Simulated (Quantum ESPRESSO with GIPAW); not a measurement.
# Reading a static ²⁹Si powder pattern: SiS₂

SiS₂ in the tetragonal space group I4̄2d. GIPAW with PBEsol, as programmed for Quantum ESPRESSO, gave the shielding tensors, after the atoms had been relaxed in the given cell. The plot shows what the Si site would give in a powder that doesn't spin, from the shielding tensor alone; couplings to other nuclei are left out, and 1.6 ppm of broadening is added. No reference line is used, so all values count from the isotropic shift.

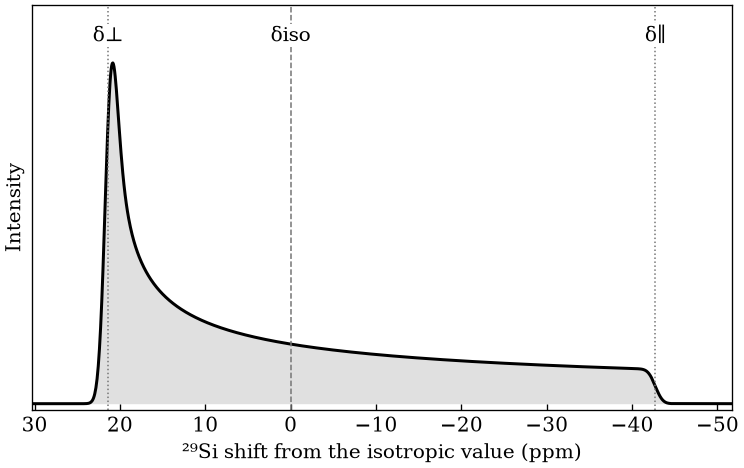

Each Si atom has four S at 2.14 Å. Two of the three principal shifts coincide, so the pattern has one high edge at δ⊥ = 21.4 ppm, where the field lies across the unique axis, and runs out at δ∥ = −42.7 ppm, where it lies along it. Far more crystallites have the axis across the field than along it, which is why the edge at δ⊥ is the high one. The span is 64.1 ppm and the skew 1.00. Fast spinning at the magic angle would gather all this into one line at zero, the mean of the three.

Unless a measurement is named, the values are calculated.

Wall times in the study that this comes from, which may hold more runs than are used here (PBEsol, SiS2, 6 atoms, k-mesh 6×6×6, cutoff 55 Ry), all on 4 MPI ranks of Arm Neoverse V1, shared host:

| program | run | wall time |
| --- | --- | --- |
| Quantum ESPRESSO's pw.x | SCF | 51 s |
| Quantum ESPRESSO's gipaw.x | NMR shieldings | 9.2 min |

Each time is that of one step. Some steps read the files of earlier runs, which need not all be listed here.

[This study's Quantum ESPRESSO runs used a patched development version (8.0dev).]
